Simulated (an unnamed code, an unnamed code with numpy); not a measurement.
# BaO2: doping and the phonons, part 2 of 2

Aim: how do added electrons or holes change the phonons of BaO2? The cell was relaxed beforehand at this level; its volume lies 19.1 % under that of the starting entry.

unnamed code; DFT LDA, scalar-relativistic, plane waves, PAW.

So far. Step 2 (Tighter thresholds): Little changed from the start: no atom moved by 0.005 Å and no cell edge by 0.1 %. The relaxed cell has a, b, c = 3.883, 6.809, 3.441 Å (conventional setting).

## (6) Phonons, charge -0.12 e/cell

File input.yaml:

```yaml
crystal:
  lattice:
    - [1.9413969498, -3.4047285434, 0.0]
    - [1.9413969498, 3.4047285434, 0.0]
    - [0.0, 0.0, 3.4413778199]
  atoms:
    - { symbol: Ba, position: [0.0, 0.0, 0.0] }
    - { symbol: O, position: [0.3922613305, 0.6077386695, 0.5] }
    - { symbol: O, position: [0.6077386695, 0.3922613305, 0.5] }
total_charge: -0.12
kpoints:
  mp_grid: { grid: [10, 10, 10] }
hamiltonian:
  xc: lda
scf:
  occupations: { method: fermi_dirac, width: 0.05 }
  n_extra_bands: 9
output:
  eigenvalues: true
phonons:
  method: dfpt
```

Started as:

```console
> dft run input.yaml --threads 4 --pin off --max-ram 8192MiB --backend cpu --events-out ev --progress --plain --runs-dir out
```

Numbers of over 12 decimals in the logs are rounded to 6 here.

What it wrote:

```text
[...]
Crystal: 3 atoms, lattice volume = 45.495 Å³
Basis set: ecut = 420 eV, 911 PW (Γ), exchange–correlation on 54×54×48 points (8 copies of the dense FFT grid, shifted against one another)
Bands: 21, of which v1, the nominal top of the filled ones, is band 11 counted from 1 (10 counted from 0)
Symmetry: 8 space group operations
k-points: 186 of 1000 (irreducible under 4 space group operations, time reversal used)
[...]
k-point 2: bands = [... 7 lower, 5.2956, 5.8648, 7.9227, 9.2767, 12.5750, 14.1107, 14.6200, 15.7381, ... 6 higher]
  k-point 185: bands = [... 7 lower, 4.3112, 4.8116, 8.9236, 9.6893, 12.2777, 16.2385, 16.3289, 18.4495, ... 6 higher]
[...]
ASR residual: 1.094e-4 → 0.000e0 eV/Å²; symmetrization residual: 1.103e-6 eV/Å²
  ASR residual per site (eV/Å²): 5.91e-5 1.09e-4 1.09e-4
  Γ frequencies (cm⁻¹): 0.00 0.00 0.00 49.22 208.77 233.06 237.30 319.88 839.86
[...]
[key lines of the parts left out:]
SCF converged after 8 iterations
Free energy (F): -6889.196407 eV
Fermi energy:    12.138079 eV
```

Elapsed: 18 s, on 4 threads of Arm Neoverse V2, shared host; peak memory 0.74 GiB.

## (7) Ground state, charge -0.03 e/cell

input.yaml, as its differences from that of step 6:

```diff
@@ -9,3 +9,3 @@
     - { symbol: O, position: [0.6077386695, 0.3922613305, 0.5] }
-total_charge: -0.12
+total_charge: -0.03
 kpoints:
@@ -18,4 +18,5 @@
 output:
+  forces: true
+  stress: true
   eigenvalues: true
-phonons:
-  method: dfpt
+  populations: true
```

What it wrote:

```text
[...]
Crystal: 3 atoms, lattice volume = 45.495 Å³
Basis set: ecut = 420 eV, 911 PW (Γ)
Bands: 21, of which v1, the nominal top of the filled ones, is band 11 counted from 1 (10 counted from 0)
Symmetry: 8 space group operations
[...]
k-points: 186 of 1000
[...]
k-point 2: bands = [... 7 lower, 5.3294, 5.8913, 7.9641, 9.3205, 12.5957, 14.1478, 14.6506, 15.7749, ... 6 higher]
  k-point 185: bands = [... 7 lower, 4.3505, 4.8603, 8.9657, 9.7265, 12.3159, 16.2627, 16.3567, 18.4181, ... 6 higher]
--- Löwdin populations: 3 sites ---
  site symbol       q [e]
     0     Ba      8.2348
     1      O      6.6990
     2      O      6.6990
  spilling = 0.018033 (of n_electrons = 22.030000)
[key lines of the parts left out:]
SCF converged after 6 iterations
Free energy (F): -6890.274085 eV
Fermi energy:    11.775415 eV
P = ⅓ Tr σ = -0.7638 GPa (-7.638 kbar)
```

Wall time 2.4 s (4 threads); peak memory 0.43 GiB.

## (8) Phonons, charge -0.03 e/cell

input.yaml, as its differences from that of step 7:

```diff
@@ -18,5 +18,4 @@
 output:
-  forces: true
-  stress: true
   eigenvalues: true
-  populations: true
+phonons:
+  method: dfpt
```

What it wrote:

```text
[...]
Crystal: 3 atoms, lattice volume = 45.495 Å³
Basis set: ecut = 420 eV, 911 PW (Γ), exchange–correlation on 54×54×48 points (8 copies of the dense FFT grid, shifted against one another)
Bands: 21, of which v1, the nominal top of the filled ones, is band 11 counted from 1 (10 counted from 0)
Symmetry: 8 space group operations
k-points: 186 of 1000 (irreducible under 4 space group operations, time reversal used)
[...]
k-point 2: bands = [... 7 lower, 5.3294, 5.8913, 7.9641, 9.3205, 12.5957, 14.1478, 14.6506, 15.7748, ... 6 higher]
  k-point 185: bands = [... 7 lower, 4.3505, 4.8604, 8.9657, 9.7265, 12.3159, 16.2627, 16.3567, 18.4179, ... 6 higher]
[...]
ASR residual: 3.906e-5 → 0.000e0 eV/Å²; symmetrization residual: 1.073e-6 eV/Å²
  ASR residual per site (eV/Å²): 2.22e-5 3.91e-5 3.91e-5
  Γ frequencies (cm⁻¹): 0.00 0.00 0.00 58.70 187.26 200.05 216.65 285.26 876.57
[...]
[key lines of the parts left out:]
SCF converged after 8 iterations
Free energy (F): -6890.274087 eV
Fermi energy:    11.775367 eV
```

The job ended after 18 s (4 threads; peak memory 0.74 GiB).

## (9) Ground state, charge 0 e/cell

input.yaml, as its differences from that of step 8:

```diff
@@ -9,3 +9,2 @@
     - { symbol: O, position: [0.6077386695, 0.3922613305, 0.5] }
-total_charge: -0.03
 kpoints:
@@ -18,4 +17,5 @@
 output:
+  forces: true
+  stress: true
   eigenvalues: true
-phonons:
-  method: dfpt
+  populations: true
```

What it wrote:

```text
[...]
Crystal: 3 atoms, lattice volume = 45.495 Å³
Basis set: ecut = 420 eV, 911 PW (Γ)
Bands: 20, of which v1, the nominal top of the filled ones, is band 11 counted from 1 (10 counted from 0)
Symmetry: 8 space group operations
[...]
k-points: 186 of 1000
[...]
k-point 2: bands = [... 7 lower, 5.3423, 5.9018, 7.9795, 9.3370, 12.6025, 14.1620, 14.6613, 15.7873, ... 5 higher]
  k-point 185: bands = [... 7 lower, 4.3653, 4.8792, 8.9814, 9.7409, 12.3300, 16.2719, 16.3669, 18.4074, ... 5 higher]
--- Löwdin populations: 3 sites ---
  site symbol       q [e]
     0     Ba      8.2343
     1      O      6.6980
     2      O      6.6980
  spilling = 0.016809 (of n_electrons = 22.000000)
[key lines of the parts left out:]
SCF converged after 6 iterations
Free energy (F): -6890.623067 eV
Fermi energy:    10.620649 eV
P = ⅓ Tr σ = -0.0005 GPa (-0.005 kbar)
```

The job ended after 2.2 s (4 threads; peak memory 0.42 GiB).

At this level the gap is 1.68 eV on the k-mesh of the self-consistent run, which can miss the band edges.

## (10) Phonons, charge 0 e/cell

input.yaml, as its differences from that of step 9:

```diff
@@ -17,5 +17,4 @@
 output:
-  forces: true
-  stress: true
   eigenvalues: true
-  populations: true
+phonons:
+  method: dfpt
```

What it wrote:

```text
[...]
Crystal: 3 atoms, lattice volume = 45.495 Å³
Basis set: ecut = 420 eV, 911 PW (Γ), exchange–correlation on 54×54×48 points (8 copies of the dense FFT grid, shifted against one another)
Bands: 20, of which v1, the nominal top of the filled ones, is band 11 counted from 1 (10 counted from 0)
Symmetry: 8 space group operations
k-points: 186 of 1000 (irreducible under 4 space group operations, time reversal used)
[...]
k-point 2: bands = [... 7 lower, 5.3423, 5.9018, 7.9795, 9.3370, 12.6025, 14.1620, 14.6613, 15.7873, ... 5 higher]
  k-point 185: bands = [... 7 lower, 4.3653, 4.8792, 8.9814, 9.7409, 12.3300, 16.2719, 16.3669, 18.4074, ... 5 higher]
[...]
ASR residual: 4.046e-5 → 0.000e0 eV/Å²; symmetrization residual: 9.229e-7 eV/Å²
  ASR residual per site (eV/Å²): 2.42e-5 4.05e-5 4.05e-5
  Γ frequencies (cm⁻¹): 0.00 0.00 0.00 61.82 177.49 187.48 209.30 266.20 882.55
[...]
[key lines of the parts left out:]
SCF converged after 8 iterations
Free energy (F): -6890.623069 eV
Fermi energy:    10.620652 eV
```

It took 17 s on 4 threads; peak memory 0.72 GiB; 64 s of CPU time.

## (11) Self-consistent run, charge 0.03 e/cell

input.yaml, as its differences from that of step 10:

```diff
@@ -9,2 +9,3 @@
     - { symbol: O, position: [0.6077386695, 0.3922613305, 0.5] }
+total_charge: 0.03
 kpoints:
@@ -17,4 +18,5 @@
 output:
+  forces: true
+  stress: true
   eigenvalues: true
-phonons:
-  method: dfpt
+  populations: true
```

What it wrote:

```text
[...]
Crystal: 3 atoms, lattice volume = 45.495 Å³
Basis set: ecut = 420 eV, 911 PW (Γ)
Bands: 20, of which v1, the nominal top of the filled ones, is band 11 counted from 1 (10 counted from 0)
Symmetry: 8 space group operations
[...]
k-points: 186 of 1000
[...]
k-point 2: bands = [... 7 lower, 5.3230, 5.8706, 7.9497, 9.3103, 12.6183, 14.1410, 14.6755, 15.7985, ... 5 higher]
  k-point 185: bands = [... 7 lower, 4.3486, 4.8465, 8.9601, 9.7000, 12.3186, 16.2581, 16.3730, 18.4218, ... 5 higher]
--- Löwdin populations: 3 sites ---
  site symbol       q [e]
     0     Ba      8.2326
     1      O      6.6872
     2      O      6.6872
  spilling = 0.016520 (of n_electrons = 21.970000)
[key lines of the parts left out:]
SCF converged after 6 iterations
Free energy (F): -6890.914427 eV
Fermi energy:    9.631810 eV
P = ⅓ Tr σ = 0.6537 GPa (6.537 kbar)
```

Run time: 2.3 s. Hardware: 4 threads; peak memory 0.43 GiB; 8.4 s of CPU time.

## (12) Phonons, charge 0.03 e/cell

input.yaml, as its differences from that of step 11:

```diff
@@ -18,5 +18,4 @@
 output:
-  forces: true
-  stress: true
   eigenvalues: true
-  populations: true
+phonons:
+  method: dfpt
```

What it wrote:

```text
[...]
Crystal: 3 atoms, lattice volume = 45.495 Å³
Basis set: ecut = 420 eV, 911 PW (Γ), exchange–correlation on 54×54×48 points (8 copies of the dense FFT grid, shifted against one another)
Bands: 20, of which v1, the nominal top of the filled ones, is band 11 counted from 1 (10 counted from 0)
Symmetry: 8 space group operations
k-points: 186 of 1000 (irreducible under 4 space group operations, time reversal used)
[...]
k-point 2: bands = [... 7 lower, 5.3229, 5.8705, 7.9496, 9.3102, 12.6183, 14.1409, 14.6755, 15.7985, ... 5 higher]
  k-point 185: bands = [... 7 lower, 4.3485, 4.8464, 8.9600, 9.6999, 12.3185, 16.2581, 16.3730, 18.4217, ... 5 higher]
[...]
ASR residual: 5.223e-5 → 0.000e0 eV/Å²; symmetrization residual: 9.461e-7 eV/Å²
  ASR residual per site (eV/Å²): 1.94e-5 5.22e-5 5.22e-5
  Γ frequencies (cm⁻¹): 0.00 0.00 0.00 62.23 181.68 206.20 211.96 275.27 877.40
[...]
[key lines of the parts left out:]
SCF converged after 8 iterations
Free energy (F): -6890.914428 eV
Fermi energy:    9.631693 eV
```

Elapsed: 18 s, on 4 threads; peak memory 0.75 GiB.

## (13) Self-consistent run, charge 0.12 e/cell

input.yaml, as its differences from that of step 12:

```diff
@@ -9,3 +9,3 @@
     - { symbol: O, position: [0.6077386695, 0.3922613305, 0.5] }
-total_charge: 0.03
+total_charge: 0.12
 kpoints:
@@ -18,4 +18,5 @@
 output:
+  forces: true
+  stress: true
   eigenvalues: true
-phonons:
-  method: dfpt
+  populations: true
```

What it wrote:

```text
[...]
Crystal: 3 atoms, lattice volume = 45.495 Å³
Basis set: ecut = 420 eV, 911 PW (Γ)
Bands: 20, of which v1, the nominal top of the filled ones, is band 11 counted from 1 (10 counted from 0)
Symmetry: 8 space group operations
[...]
k-points: 186 of 1000
[...]
k-point 2: bands = [... 7 lower, 5.2589, 5.7822, 7.8643, 9.2232, 12.6658, 14.0762, 14.7174, 15.8325, ... 5 higher]
  k-point 185: bands = [... 7 lower, 4.2918, 4.7476, 8.8893, 9.5828, 12.2837, 16.2187, 16.3884, 18.4663, ... 5 higher]
--- Löwdin populations: 3 sites ---
  site symbol       q [e]
     0     Ba      8.2272
     1      O      6.6549
     2      O      6.6549
  spilling = 0.015676 (of n_electrons = 21.880000)
[key lines of the parts left out:]
SCF converged after 6 iterations
Free energy (F): -6891.770790 eV
Fermi energy:    9.417559 eV
P = ⅓ Tr σ = 2.6350 GPa (26.350 kbar)
```

Elapsed: 2.4 s, on 4 threads; peak memory 0.43 GiB; 8.4 s of CPU time.

## (14) Phonons, charge 0.12 e/cell

input.yaml, as its differences from that of step 13:

```diff
@@ -18,5 +18,4 @@
 output:
-  forces: true
-  stress: true
   eigenvalues: true
-  populations: true
+phonons:
+  method: dfpt
```

What it wrote:

```text
[...]
Crystal: 3 atoms, lattice volume = 45.495 Å³
Basis set: ecut = 420 eV, 911 PW (Γ), exchange–correlation on 54×54×48 points (8 copies of the dense FFT grid, shifted against one another)
Bands: 20, of which v1, the nominal top of the filled ones, is band 11 counted from 1 (10 counted from 0)
Symmetry: 8 space group operations
k-points: 186 of 1000 (irreducible under 4 space group operations, time reversal used)
[...]
k-point 2: bands = [... 7 lower, 5.2589, 5.7821, 7.8642, 9.2231, 12.6658, 14.0761, 14.7174, 15.8325, ... 5 higher]
  k-point 185: bands = [... 7 lower, 4.2917, 4.7475, 8.8892, 9.5827, 12.2836, 16.2187, 16.3883, 18.4664, ... 5 higher]
[...]
ASR residual: 1.451e-5 → 0.000e0 eV/Å²; symmetrization residual: 9.626e-7 eV/Å²
  ASR residual per site (eV/Å²): 8.77e-6 1.45e-5 1.45e-5
  Γ frequencies (cm⁻¹): 0.00 0.00 0.00 65.39 191.87 220.10 253.55 303.67 862.48
[...]
[key lines of the parts left out:]
SCF converged after 9 iterations
Free energy (F): -6891.770791 eV
Fermi energy:    9.417431 eV
```

Run time: 18 s. Hardware: 4 threads; peak memory 0.73 GiB; 67 s of CPU time.

## (15) Self-consistent run, charge 0.3 e/cell

input.yaml, as its differences from that of step 14:

```diff
@@ -9,3 +9,3 @@
     - { symbol: O, position: [0.6077386695, 0.3922613305, 0.5] }
-total_charge: 0.12
+total_charge: 0.3
 kpoints:
@@ -18,4 +18,5 @@
 output:
+  forces: true
+  stress: true
   eigenvalues: true
-phonons:
-  method: dfpt
+  populations: true
```

What it wrote:

```text
[...]
Crystal: 3 atoms, lattice volume = 45.495 Å³
Basis set: ecut = 420 eV, 911 PW (Γ)
Bands: 20, of which v1, the nominal top of the filled ones, is band 11 counted from 1 (10 counted from 0)
Symmetry: 8 space group operations
[...]
k-points: 186 of 1000
[...]
k-point 2: bands = [... 7 lower, 5.1182, 5.6104, 7.6946, 9.0332, 12.7619, 13.9352, 14.8013, 15.9029, ... 5 higher]
  k-point 185: bands = [... 7 lower, 4.1634, 4.5438, 8.7328, 9.3524, 12.2061, 16.1454, 16.4150, 18.5600, ... 5 higher]
--- Löwdin populations: 3 sites ---
  site symbol       q [e]
     0     Ba      8.2162
     1      O      6.5892
     2      O      6.5892
  spilling = 0.014079 (of n_electrons = 21.700000)
[key lines of the parts left out:]
SCF converged after 6 iterations
Free energy (F): -6893.436696 eV
Fermi energy:    9.101244 eV
P = ⅓ Tr σ = 6.6213 GPa (66.213 kbar)
```

It took 2.3 s on 4 threads; peak memory 0.43 GiB.

## (16) Phonons, charge 0.3 e/cell

input.yaml, as its differences from that of step 15:

```diff
@@ -18,5 +18,4 @@
 output:
-  forces: true
-  stress: true
   eigenvalues: true
-  populations: true
+phonons:
+  method: dfpt
```

What it wrote:

```text
[...]
Crystal: 3 atoms, lattice volume = 45.495 Å³
Basis set: ecut = 420 eV, 911 PW (Γ), exchange–correlation on 54×54×48 points (8 copies of the dense FFT grid, shifted against one another)
Bands: 20, of which v1, the nominal top of the filled ones, is band 11 counted from 1 (10 counted from 0)
Symmetry: 8 space group operations
k-points: 186 of 1000 (irreducible under 4 space group operations, time reversal used)
[...]
k-point 2: bands = [... 7 lower, 5.1182, 5.6104, 7.6946, 9.0332, 12.7619, 13.9352, 14.8012, 15.9028, ... 5 higher]
  k-point 185: bands = [... 7 lower, 4.1634, 4.5438, 8.7328, 9.3524, 12.2061, 16.1454, 16.4150, 18.5600, ... 5 higher]
[...]
ASR residual: 8.270e-5 → 0.000e0 eV/Å²; symmetrization residual: 8.526e-7 eV/Å²
  ASR residual per site (eV/Å²): 5.18e-5 8.27e-5 8.27e-5
  Γ frequencies (cm⁻¹): 0.00 0.00 0.00 76.42 207.68 235.98 317.67 343.01 833.44
[...]
[key lines of the parts left out:]
SCF converged after 8 iterations
Free energy (F): -6893.436697 eV
Fermi energy:    9.101238 eV
```

It took 18 s on 4 threads; peak memory 0.73 GiB.

## (17) The series

This step: DFT LDA, scalar-relativistic, plane waves, PAW (unnamed code with numpy post-processing).

At the cell of the ground state; adiabatic phonons, no LO-TO term. Series, by row:

| cell charge x on a uniform background (positive: holes) (e/cell) | carriers (cm^-3) | pressure change (GPa) | gap between the band sets (eV) | Fermi level - valence top (eV) | largest force component (eV/Å) | highest Γ mode (cm⁻¹) | lowest optical Γ mode (cm⁻¹) | lowest mode off Γ (cm⁻¹) |
| --- | --- | --- | --- | --- | --- | --- | --- | --- |
| -0.3 | 6.59e21 | -6.03 | 1.72 | 2.913 | 0.4873 | 637 | 31.9 | - |
| -0.12 | 2.64e21 | -2.85 | 1.721 | 2.449 | 0.0537 | 839.9 | 49.2 | - |
| -0.03 | 6.59e20 | -0.762 | 1.693 | 2.049 | 0.0035 | 876.6 | 58.7 | - |
| 0 | 0 | 0.001 | 1.681 | - | 6.00e-4 | 882.5 | 61.8 | - |
| 0.03 | 6.59e20 | 0.655 | 1.739 | -0.0682 | 0.0961 | 877.4 | 62.2 | - |
| 0.12 | 2.64e21 | 2.636 | 1.907 | -0.1653 | 0.3944 | 862.5 | 65.4 | - |
| 0.3 | 6.59e21 | 6.623 | 2.243 | -0.2512 | 1.017 | 833.4 | 76.4 | - |

The frequency by cell charge x on a uniform background (positive: holes):

```
cell charge x on a uniform background (positive: holes) (e/cell)  highest Γ mode (cm⁻¹)  lowest optical Γ mode (cm⁻¹)
                                                          -0.300                    637                          31.9
                                                          -0.120                    840                          49.2
                                                          -0.030                    877                          58.7
                                                           0.000                    882                          61.8
                                                           0.030                    877                          62.2
                                                           0.120                    862                          65.4
                                                           0.300                    833                          76.4
```

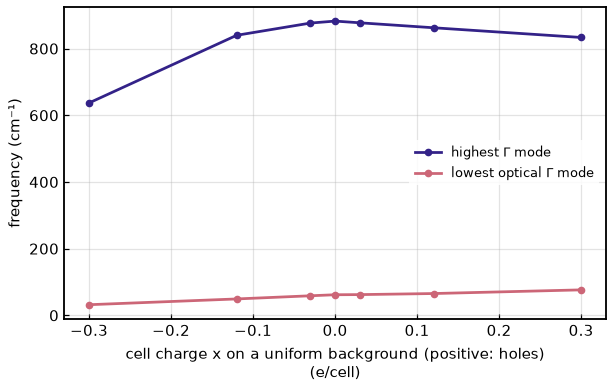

Frequency, plotted against cell charge x on a uniform background (positive: holes).

## (18) Outcome

| Quantity | Value |
| --- | --- |
| cell charge x on a uniform background (positive: holes) (e/cell), first and last | -0.3 and 0.3 |
| pressure change (GPa), first and last | -6.03 and 6.623 |
| gap between the band sets (eV), first and last | 1.720 and 2.243 |
| Fermi level - valence top (eV), first and last | 2.913 and -0.2512 |
| largest force component (eV/Å), first and last | 0.4873 and 1.017 |
| highest Γ mode (cm⁻¹), first and last | 637 and 833.4 |
| lowest optical Γ mode (cm⁻¹), first and last | 31.9 and 76.4 |

What this shows: With electrons at 6.6e21 cm⁻³ the highest zone-centre frequency falls by 27.8 %. With holes at 6.6e21 cm⁻³ the highest zone-centre frequency falls by 5.6 %. The highest zone-centre frequency goes from 882 to 833 cm⁻¹ at the last point. Frequencies are ranked by size, not followed by pattern, so where modes cross a single mode can soften far more than these figures show. In the members of the series only the zone centre was solved for the phonons. The ions stay at the places of the neutral crystal. The added charge is neutralised by a uniform background, so no dopant atoms are present, and the pressure of such a cell depends on that convention. Spin–orbit coupling is left out, which can shift and split bands of the heavier elements.

[Launcher and loader lines and one remark on files are left out of these logs.]

[Logs are printed without paths, hosts, clocks, repeated set-up lines and the standing remarks that a program may print on its own settings, such as how far it seeks lower states.]

[Hosts, paths, dates, database ids (printed as entryN), source tags and the programs' standing remarks are cut or masked in the printed files.]
